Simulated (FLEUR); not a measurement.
**A series of single points on Na**

System: Na (P6₃/mmc, 4 atoms in the cell).
Method: Kohn-Sham DFT of a periodic cell, LDA, all-electron, no spin polarisation (FLEUR MaX-R8.1 (later development tree)).

The 5 runs differ only in the geometry, by an even scaling of the cell at fixed fractional positions. The structure derives from a Materials Project entry.

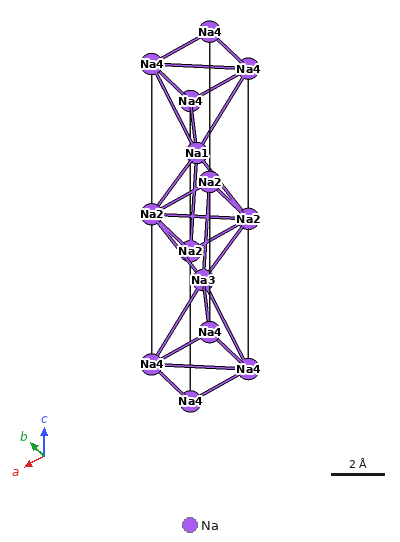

Figure 1. The structure of run 3 (ball-and-stick view of the cell of the calculation, seen at an oblique angle; atoms are numbered from 1 in the order of the input). An atom can appear more than once, as a periodic image.

## Input of run 3
```
<?xml version="1.0" encoding="UTF-8" standalone="no"?>
<fleurInput fleurInputVersion="0.39">
   <comment>
      Na                                                                                                  
   </comment>
   <calculationSetup>
      <cutoffs Kmax="4.1" Gmax="12.7" GmaxXC="12.7" numbands="0"/>
      <scfLoop itmax="60" minDistance="0.00001" maxIterBroyd="15" imix="Anderson" alpha="0.05" precondParam="0.0" spinf="2.0" sdNocoIR="T"/>
      <coreElectrons ctail="T" frcor="F" kcrel="0" coretail_lmax="0"/>
      <xcFunctional name="vwn" relativisticCorrections="F"/>
      <magnetism jspins="1"/>
      <soc l_soc="F" theta="0.0" phi="0.0" spav="F"/>
      <expertModes spex="0" secvar="F"/>
      <geometryOptimization l_f="F" forcealpha="1.0" forcemix="BFGS" epsdisp="0.00001" epsforce="0.00001"/>
      <ldaU l_linMix="F" mixParam="0.05" spinf="1.0"/>
   </calculationSetup>
   <cell>
      <bzIntegration valenceElectrons="36.0" mode="hist" fermiSmearingEnergy="0.00183747">
         <kPointListSelection listName="default-1"/>
         <!-- k-points included here -->
         <xi:include xmlns:xi="http://www.w3.org/2001/XInclude" href="kpts.xml"> </xi:include>
      </bzIntegration>
      <!-- symmetry operations included here -->
      <xi:include xmlns:xi="http://www.w3.org/2001/XInclude" href="sym.xml"> </xi:include>
      <bulkLattice scale="1.0">
         <bravaisMatrix>
            <row-1>    6.9927106551605274     0.0000000000000000     0.0000000000000000</row-1>
            <row-2>   -3.4963553275802637     6.0558650686938167     0.0000000000000000</row-2>
            <row-3>    0.0000000000000000     0.0000000000000000    23.6921040466483035</row-3>
         </bravaisMatrix>
      </bulkLattice>
   </cell>
   <atomSpecies>
      <species name="Sodium (Na)" element="Na" atomicNumber="11">
         <mtSphere radius="2.66" gridPoints="879" logIncrement="0.013"/>
         <atomicCutoffs lmax="10" lnonsphr="10"/>
         <electronConfig flipSpins="F">
            <coreConfig>(1s1/2)</coreConfig>
            <valenceConfig>(2s1/2) (2p1/2) (2p3/2) (3s1/2)</valenceConfig>
            <stateOccupation state="(3s1/2)" spinUp="0.500000" spinDown="0.500000"/>
         </electronConfig>
         <energyParameters s="3" p="2" d="3" f="4"/>
         <lo type="SCLO" l="0" n="2" eDeriv="0"/>
         <lo type="HELO" l="1" n="3" eDeriv="0"/>
         <lo type="HELO" l="1" n="3" eDeriv="1"/>
         <lo type="SCLO" l="2" n="3" eDeriv="2"/>
         <lo type="SCLO" l="3" n="4" eDeriv="2"/>
      </species>
   </atomSpecies>
   <atomGroups>
      <atomGroup species="Sodium (Na)">
         <relPos label="                   1">-1.000/3.000 1.000/3.000 -1.000/4.000</relPos>
         <relPos label="                   3">1.000/3.000 -1.000/3.000 1.000/4.000</relPos>
         <force calculate="T" relaxXYZ="TTT"/>
      </atomGroup>
      <atomGroup species="Sodium (Na)">
         <relPos label="                   2">.0000000000 .0000000000 1.000/2.000</relPos>
         <relPos label="                   4">.0000000000 .0000000000 .0000000000</relPos>
         <force calculate="T" relaxXYZ="TTT"/>
      </atomGroup>
   </atomGroups>
   <output dos="F" band="F" slice="F">
      <checks vchk="F" cdinf="F"/>
      <bandDOS minEnergy="-.5*Htr" maxEnergy="0.5*Htr" sigma="0.015" storeEVData="T"/>
      <vacuumDOS vacdos="F" integ="F" star="F" nstars="0" locx1="0.0" locy1="0.0" locx2="0.0" locy2="0.0" nstm="0" tworkf="0.0"/>
      <unfoldingBand unfoldBand="F" supercellX="1" supercellY="1" supercellZ="1"/>
      <plotting iplot="0" polar="F">
         <plot TwoD="T" vec1="  1.0  0.0  0.0" vec2="  0.0  1.0  0.0" vec3="  0.0  0.0  1.0" zero="  0.0  0.0  0.0" file="plot"/>
      </plotting>
      <chargeDensitySlicing numkpt="0" minEigenval="0.0" maxEigenval="0.0" nnne="0" pallst="F"/>
      <specialOutput eonly="F"/>
      <moessbauerParams electricFieldGradient="T" isomerShift="T" coreHyperfine="T" valenceHyperfine="T"/>
      <magneticCircularDichroism mcd="F" energyLo="-10.0" energyUp="0.0"/>
   </output>
  <!-- We include the file relax.xml here to enable relaxations (see documentation) -->
  <xi:include xmlns:xi="http://www.w3.org/2001/XInclude" href="relax.xml"> <xi:fallback/> </xi:include>
</fleurInput>
```

Run 4 has the same physical settings and fractional positions; its lattice vectors (Å) are:
```
   3.749078    0.000000    0.000000
  -1.874539    3.246797    0.000000
   0.000000    0.000000   12.702305
```

## Results, with one run withheld

```csv
run,volume per atom (Å³),"free energy per atom, from the lowest run given (meV)"
1,34.938,0.00
2,35.681,2.08
3,37.168,8.22
4,38.655,?
5,39.398,21.46
```

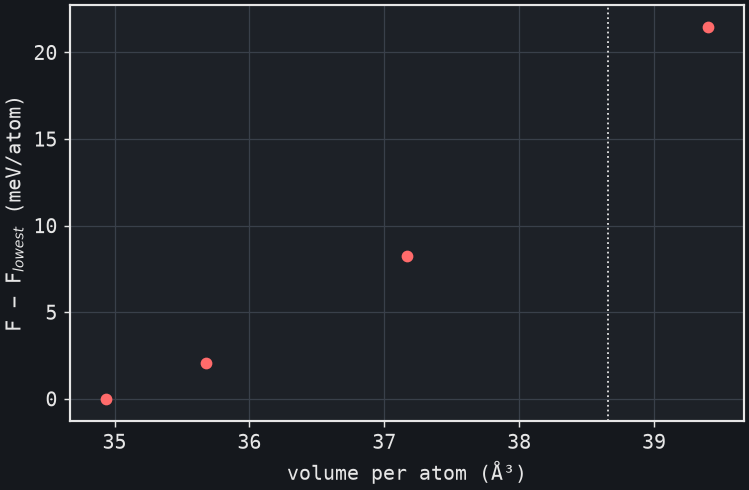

Figure 2. Free energy per atom of the runs given; the dotted line marks run 4.

Fit the runs given and predict run 4.

A quadratic polynomial in V^(−2/3) (the Birch–Murnaghan form), fitted to the 4 runs given, misses them by under 0.01 meV per atom. With x = V^(−2/3) − 0.09050 Å⁻², it reads F = 6.1614 − 2729.1 x + 2.354e+05 x² (meV per atom). At run 4 it gives 16.59 meV per atom, and the run itself gives 16.58. The fit has no minimum inside this range.

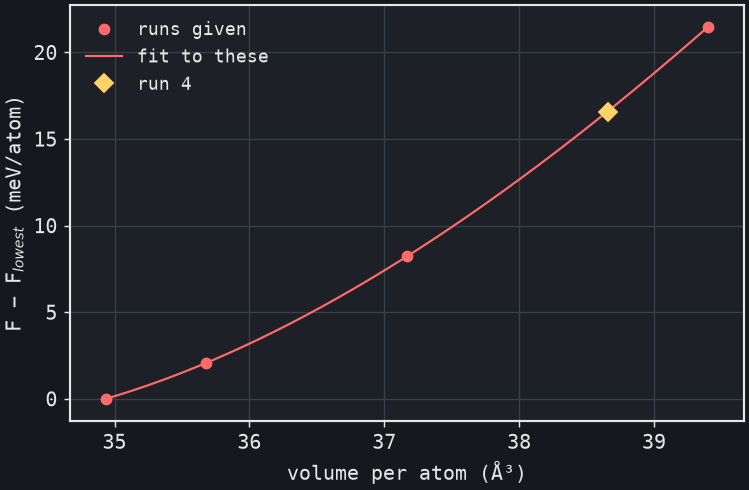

Figure 3. The fit and the withheld run.

## Output (run 4)
```
Welcome to FLEUR        (www.flapw.de)
      MaX-Release 8.1          (www.max-centre.eu)

 ========== k-point set info ==========
 Selected k-point list: default-1
 k-point list type: mesh
 8 x 8 x 3
 Number of k points: 20

 ------------Calculation Setup---------------------------
 Number of MPI-tasks      :            1
 Number of PE/node        :            1
 Number of OMP-threads    :            1
 Most efficient MPI parallelization for:
           1           2           4           5          10          20
 Additional eigenvalue parallelization possible
 Number of basis functions:         1372
 Approximate size of matrices (H+S) per k-point:         0.028 GB
 --------------------------------------------------------

 Iteration:     1   Distance:       0.67325957 me/bohr^3

 Iteration:     2   Distance:       0.63579158 me/bohr^3

 Iteration:     3   Distance:       0.26461287 me/bohr^3

 Iteration:     4   Distance:       0.02884532 me/bohr^3

 Iteration:     5   Distance:       0.02249403 me/bohr^3

 Iteration:     6   Distance:       0.00217997 me/bohr^3

 Iteration:     7   Distance:       0.01071879 me/bohr^3

 Iteration:     8   Distance:       0.00127357 me/bohr^3

 Iteration:     9   Distance:       0.00027853 me/bohr^3

 Iteration:    10   Distance:       0.00004693 me/bohr^3

 Iteration:    11   Distance:       0.00001089 me/bohr^3

 Iteration:    12   Distance:       0.00000534 me/bohr^3

 ********************************************************************
 Run finished successfully
 Stop message:
   all done
 ********************************************************************
```

Wall-clock times with 4 atoms in the input: LDA equation of state (4 runs), 3.1 to 4.7 min each; LDA band structure, 4.5 min. They ran on one thread of Intel Xeon at 2.7 GHz. Launch command of the longest: `inpgen -f crystal.txt -profile fastHighL; fleur_MPI`. The times give a sense of scale, and aren't a controlled comparison. The hosts were shared, so the times are rough.
